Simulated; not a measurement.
# How the lattice of Pd takes up heat

Palladium (Pd), cubic, space group Fm3̄m (No. 225), with a = 3.942 Å. The phonons behind the curve were computed with PBE from force constants that density-functional perturbation theory gave on 4 × 4 × 4 wavevectors (a plane-wave cutoff of 420 eV and 20 × 20 × 20 k-points), at the computed lattice constants.

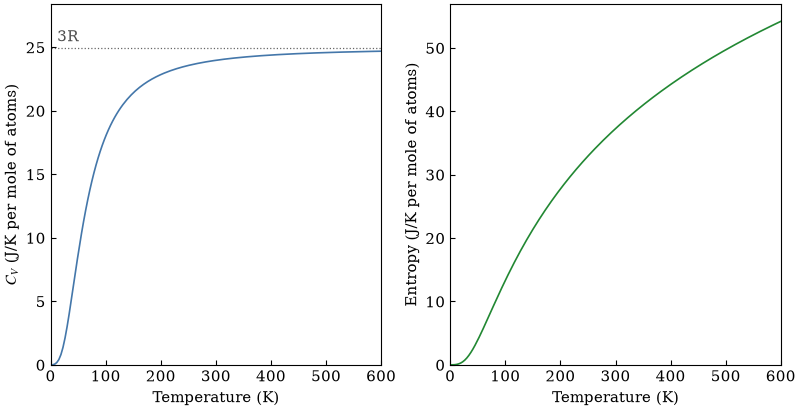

At 300 K the heat capacity is 24.0 J/K per mole of atoms, 96 % of the classical 3R = 24.9. Half of 3R is reached at 65 K and 90 % at 182 K. The highest phonon frequency is 216 cm⁻¹, which corresponds to 311 K: far below that temperature the stiffest modes are hardly excited. The vibrational entropy at 300 K is 37.3 J/K per mole of atoms. The calculation is harmonic and at constant volume, so a measured heat capacity at constant pressure lies somewhat higher at high temperature.

Measured cost: 2.1 min on 4 threads of Arm Neoverse V2, shared host (DFPT phonons, PBE, Pd, 1 atom, k-mesh 20×20×20, cutoff 420 eV, q-mesh 4×4×4).
